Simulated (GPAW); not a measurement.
# BP: what the settings do to the optical spectrum

How far do the settings move the optical read-outs of BP?

Main program and level: GPAW 26.7.0; DFT, PBE, plane-wave PAW (GPAW data sets), scalar-relativistic, RPA, optical limit.

### Step 1. Set-up

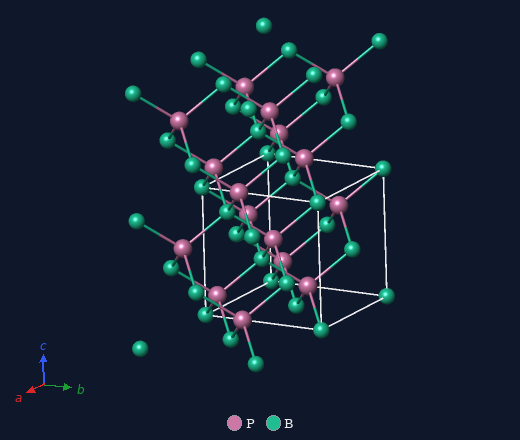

Start, viewed slightly off an axis; phosphorus pink, boron teal. 2×1×2 cells are drawn. This picture shows the conventional cell, with its axes. Bonds to atoms that aren't drawn are left out. Some periodic images of atoms are drawn too.

### Step 2. Ground state

The self-consistent density comes first; it also tells whether there is a gap, which decides the occupations and the need for a Drude term.

This step: DFT, PBE, plane-wave PAW (GPAW data sets), scalar-relativistic, ground state (GPAW 26.7.0).

Input file gs.py:

```python
from ase import Atoms
from ase.dft.bandgap import bandgap
from gpaw import GPAW, PW, FermiDirac

atoms = Atoms(['P', 'B'],
              cell=[[0.000000000000, 2.269000000000, 2.269000000000],
                    [2.269000000000, 0.000000000000, 2.269000000000],
                    [2.269000000000, 2.269000000000, 0.000000000000]],
              scaled_positions=[[0.750000000000, 0.750000000000, 0.750000000000],
                                [0.000000000000, 0.000000000000, 0.000000000000]],
              pbc=[True, True, True])
atoms.calc = GPAW(mode=PW(500), xc='PBE', kpts={'size': (8, 8, 8), 'gamma': True},
                  occupations=FermiDirac(0.05), maxiter=150, txt='gs.txt')
print('energy (eV)', atoms.get_potential_energy())
print('Fermi level (eV)', atoms.calc.get_fermi_level())
print('valence electrons', atoms.calc.get_number_of_electrons())
print('gap (eV)', bandgap(atoms.calc, output=None)[0])
print('direct gap (eV)', bandgap(atoms.calc, direct=True, output=None)[0])
atoms.calc.write('gs.gpw')
```

On the command line:

```bash
$ OMP_NUM_THREADS=1 python gs.py
```

Numbers of over 12 decimals in the logs are rounded to 6 here.

Log:

```text
__  _  _
 | _ |_)|_||  |
 |__||  | ||/\| - 26.7.0

Versions:
  Python: 3.12.14
  ASE:    3.29.0
  Numpy:  2.5.5
  Scipy:  1.18.1
  Libxc:  7.0.0

Input parameters:
  mode=PW(ecut=500.0),
  kpts=MonkhorstPack(size=(8, 8, 8), gamma=True),
  maxiter=150,
  occupations=Occupations(name='fermi-dirac', width=0.05, fixmagmom=False),
  xc=XC(name='PBE')

Diagonalizing LCAO Hamiltonian
Converting LCAO to pw mode

[...]
|          6 |        11.617 |     0.000 |
|          7 |        15.608 |     0.000 |

Gap: 1.276 eV
Transition (v -> c):
  (s=0, k=0, n=3, [0.00, 0.00, 0.00]) -> (s=0, k=12, n=4, [0.38, 0.38, 0.00])
Direct/indirect transitions are different
Direct gap: 3.405 eV
Transition at: (s=0, k=0, n=3, [0.00, 0.00, 0.00])

--- standard output ---
energy (eV) -12.879977
Fermi level (eV) 8.828232
valence electrons 8.0
gap (eV) 1.275588
direct gap (eV) 3.405497
[key lines of the parts left out:]
Converged in 8 steps
Free energy:     -12.879977
dipole moment: (-3.344662, -3.344662, -3.344662)  # |e|*Ang
```

Run time: 3.7 s. Hardware: 1 thread of Arm Neoverse V2, shared host; peak memory 0.12 GiB.

This step gave:

- energy: -12.88 eV
- Fermi energy: 8.828 eV
- gap on the k-mesh: 1.276 eV
- direct gap on the mesh: 3.405 eV
- electrons: 8

There is a gap, 1.28 eV on this mesh (points off the mesh can give less), so no carriers' term is needed.

### Step 3. Bands for the response

At the fixed density, many empty bands are solved on the mesh of the response, since the spectrum sums over them.

This step: DFT, PBE, plane-wave PAW (GPAW data sets), scalar-relativistic, bands at fixed density (GPAW 26.7.0).

Input file nscf.py:

```python
from ase.dft.bandgap import bandgap
from gpaw import GPAW, FermiDirac

calc = GPAW('gs.gpw').fixed_density(kpts={'size': (13, 13, 13), 'gamma': True}, nbands=25, convergence={'bands': 19},
                                    occupations=FermiDirac(0.001), txt='nscf.txt')
print('gap (eV)', bandgap(calc, output=None)[0])
print('direct gap (eV)', bandgap(calc, direct=True, output=None)[0])
print('top band over the Fermi level (eV)', min(calc.get_eigenvalues(kpt=k)[18] for k in range(len(calc.get_ibz_k_points()))) - calc.get_fermi_level())
calc.write('full.gpw', mode='all')
```

On the command line:

```bash
$ OMP_NUM_THREADS=1 python nscf.py
```

Log:

```text
Diagonalizing LCAO Hamiltonian
Converting LCAO to pw mode
convergence criteria:
- Maximum integral of absolute [eigenst]ate change: 4e-08 eV^2 / valence electron
maximum number of iterations: 150

SCF iterations
|iter     |      energy | eigst |  dens |
|iter:   1||             | +3.15 |       |
|iter:   2||             | +1.39 |       |
|iter:   3||             | -0.93 |       |
|iter:   4||             | -2.61 |       |
|iter:   5||             | -4.51 |       |
|iter:   6||             | -6.02 |       |
|iter:   7||             | -7.33 |       |
|iter:   8||             | -8.32c|       |
SCF steps: 8
  __  _  _
 | _ |_)|_||  |
 |__||  | ||/\| - 26.7.0

Versions:
  Python: 3.12.14
  ASE:    3.29.0
  Numpy:  2.5.5
  Scipy:  1.18.1
  Libxc:  7.0.0

Input parameters:
  mode=PW(ecut=500.0),
  convergence={'bands': 19},
  gpts=array([18, 18, 18]),
  kpts=MonkhorstPack(size=(13, 13, 13), gamma=True),
  maxiter=150,
  nbands=25,
  occupations=Occupations(name='fermi-dirac', width=0.001, fixmagmom=False),
  parallel={},
  xc=XC(name='PBE')

--- standard output ---
gap (eV) 1.260535
direct gap (eV) 3.405497
top band over the Fermi level (eV) 29.080482
```

Run time: 22 s. Hardware: 1 thread; peak memory 0.15 GiB.

Read-outs, printed or worked out from the files:

| Item | Value |
| --- | --- |
| gap on the k-mesh | 1.261 eV |

### Step 4. Dielectric function, RPA

Transitions between filled and empty bands, summed over the zone, give the optical response, so mesh, band count and broadening shape it.

The induced potential is part of this response.

This step: DFT, PBE, plane-wave PAW (GPAW data sets), scalar-relativistic, RPA, optical limit (GPAW 26.7.0).

Input file df.py:

```python
from gpaw.response.df import DielectricFunction

df = DielectricFunction('full.gpw', frequencies={'type': 'nonlinear', 'domega0': 0.03, 'omega2': 8},
                        ecut=60,
                        eta=0.15,
                        nbands=19,
                        txt='df.txt')
for direction in ['x']:
    df.get_dielectric_function(xc='RPA', direction=direction, filename=f'df_{direction}.csv')
```

On the command line:

```bash
$ OMP_NUM_THREADS=1 python df.py
```

Log:

```text
Using integrator: PointIntegrator
NonLinearFrequencyDescriptor(from 0.000 to 52.646 eV, 472 points)
Nonperiodic BCs:  [False False False]
Using integrator: PointIntegrator
NonLinearFrequencyDescriptor(from 0.000 to 52.646 eV, 472 points)
Nonperiodic BCs:  [False False False]

Calculating chi0 body with:
    Ground state adapter containing:
    Number of spins: 1
    Number of kpoints: 2197
    Number of irreducible kpoints: 84
    Number of completely occupied states: 4
    Number of partially occupied states: 4

    Linear response parametrization:
    q_c: [0.0, 0.0, 0.0]
[...]
Calculating chi0 optical extensions with:
    Ground state adapter containing:
    Number of spins: 1
    Number of kpoints: 2197
    Number of irreducible kpoints: 84
    Number of completely occupied states: 4
    Number of partially occupied states: 4

    Linear response parametrization:
    Number of frequency points: 472
    Planewave cutoff: 60.0
    Number of bands: 19
    Number of planewaves: 27
    Broadening (eta): 0.15
Integrating chi0 head and wings.

Symmetries of q_c:
    Direct symmetries (Uq -> q): 24
    Indirect symmetries (TUq -> q): 24
In total 48 allowed symmetries.

84 groups of equivalent kpoints. 96.176604% reduction.

Integral kind: spectral function wings
```

The job ended after 3.4 s (1 thread; peak memory 0.21 GiB).

This step gave:

- electronic dielectric constant ε∞, mean over x, y and z (by symmetry where fewer were run): 8.819
- main peak of Im epsilon, first axis: 5.777 eV

The Im ε, E ∥ x has structure finer than the step of the table below, so its rows give means over 1 eV, whole bins alone (the curve runs from 0 to 21.9 eV). Peaks (eV: height): 5.8: 29.0, 6.7: 23.9.

Values under the direct gap are tails of Lorentzian lines. The Im ε, E ∥ x by photon energy; means over each step:

| photon energy (eV) | Im ε, E ∥ x |
| --- | --- |
| 1 | 0.0736 |
| 2 | 0.194 |
| 3 | 0.743 |
| 4 | 4.45 |
| 5 | 11.4 |
| 6 | 21.9 |
| 7 | 15.8 |
| 8 | 5.74 |
| 9 | 5.81 |
| 10 | 3.32 |
| 11 | 2.09 |
| 12 | 2.16 |
| 13 | 1.30 |
| 14 | 1.11 |
| 15 | 0.868 |
| 16 | 0.683 |
| 17 | 0.576 |
| 18 | 0.439 |
| 19 | 0.387 |
| 20 | 0.366 |
| 21 | 0.382 |

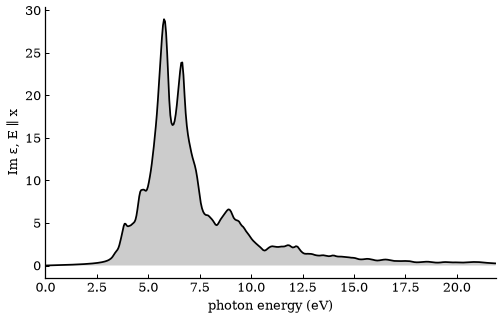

Im ε, E ∥ x against photon energy.

### Step 5. ALDA kernel

ALDA on top of RPA lets exchange and correlation respond too.

This step: DFT, PBE, plane-wave PAW (GPAW data sets), scalar-relativistic, linear-response TDDFT with the ALDA kernel, optical limit (GPAW 26.7.0).

Edit df.py of step 4 so:

```diff
@@ -8,2 +8,2 @@
 for direction in ['x']:
-    df.get_dielectric_function(xc='RPA', direction=direction, filename=f'df_{direction}.csv')
+    df.get_dielectric_function(xc='ALDA', direction=direction, filename=f'df_{direction}.csv')
```

On the command line:

```bash
$ OMP_NUM_THREADS=1 python df.py
```

Log:

```text
Using integrator: PointIntegrator
NonLinearFrequencyDescriptor(from 0.000 to 52.646 eV, 472 points)
Nonperiodic BCs:  [False False False]
Using integrator: PointIntegrator
NonLinearFrequencyDescriptor(from 0.000 to 52.646 eV, 472 points)
Nonperiodic BCs:  [False False False]

Calculating chi0 body with:
    Ground state adapter containing:
    Number of spins: 1
    Number of kpoints: 2197
    Number of irreducible kpoints: 84
    Number of completely occupied states: 4
    Number of partially occupied states: 4

    Linear response parametrization:
    q_c: [0.0, 0.0, 0.0]
[...]
Calculating chi0 optical extensions with:
    Ground state adapter containing:
    Number of spins: 1
    Number of kpoints: 2197
    Number of irreducible kpoints: 84
    Number of completely occupied states: 4
    Number of partially occupied states: 4

    Linear response parametrization:
    Number of frequency points: 472
    Planewave cutoff: 60.0
    Number of bands: 19
    Number of planewaves: 27
    Broadening (eta): 0.15
Integrating chi0 head and wings.

Symmetries of q_c:
    Direct symmetries (Uq -> q): 24
    Indirect symmetries (TUq -> q): 24
In total 48 allowed symmetries.

84 groups of equivalent kpoints. 96.176604% reduction.

Integral kind: spectral function wings
```

The job ended after 3.7 s (1 thread; peak memory 0.3 GiB).

Numbers from this step:

| Quantity | Value |
| --- | --- |
| electronic dielectric constant ε∞, mean over x, y and z (by symmetry where fewer were run) | 9.236 |
| main peak of Im epsilon, first axis | 5.745 eV |

The Im ε has structure finer than the step of the table below, so its rows give means over 1 eV, whole bins alone (the curve runs from 0 to 21.9 eV). Peaks (eV: height): base run 5.8: 29.0, 6.7: 23.9; ALDA kernel 5.8: 31.8, 6.6: 24.5.

The runs together. Im ε against photon energy; means over each step:

| photon energy (eV) | base run | ALDA kernel |
| --- | --- | --- |
| 1 | 0.0736 | 0.0795 |
| 2 | 0.194 | 0.209 |
| 3 | 0.743 | 0.798 |
| 4 | 4.45 | 4.82 |
| 5 | 11.4 | 13.1 |
| 6 | 21.9 | 23.8 |
| 7 | 15.8 | 15.4 |
| 8 | 5.74 | 5.65 |
| 9 | 5.81 | 5.73 |
| 10 | 3.32 | 3.09 |
| 11 | 2.09 | 2.06 |
| 12 | 2.16 | 2.05 |
| 13 | 1.30 | 1.24 |
| 14 | 1.11 | 1.06 |
| 15 | 0.868 | 0.819 |
| 16 | 0.683 | 0.650 |
| 17 | 0.576 | 0.540 |
| 18 | 0.439 | 0.417 |
| 19 | 0.387 | 0.368 |
| 20 | 0.366 | 0.348 |
| 21 | 0.382 | 0.338 |

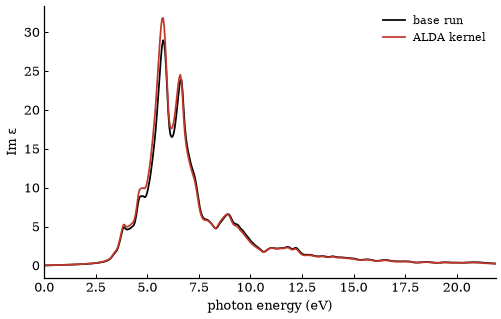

Im ε against photon energy.

ε∞ goes from 8.82 to 9.24 and the main peak goes from 5.78 to 5.74 eV, at about the same cost with the bands' step included (this step alone took 3.7 s, against 3.4 s).

### Step 6. Summary of results

```
electronic dielectric constant ε∞, mean over x, y and z (by symmetry where fewer were run) (RPA) : 8.82
main peak of Im epsilon, first axis                                                              : 5.78 eV
```

**Reading.** ε∞ moves in “ALDA kernel” (+5 %). On the mesh the gap is 1.26 eV and the least direct gap 3.41 eV, so on this mesh the band edges lie at different points. In the base spectrum excitons and phonon-assisted transitions are missing; PBE gaps are as a rule too small, which pulls the onset down and ε∞ up. The sum runs over mesh points, so small or evenly spaced maxima can still be ripples of the mesh.

[Machine, clock and banner lines and Python warnings are left out of the logs.]

[Logs are printed without paths, hosts, clocks, repeated set-up lines and the standing remarks that a program may print on its own settings, such as how far it seeks lower states.]

[Hosts, paths, dates, database ids (printed as entryN), source tags and the programs' standing remarks are cut or masked in the printed files.]
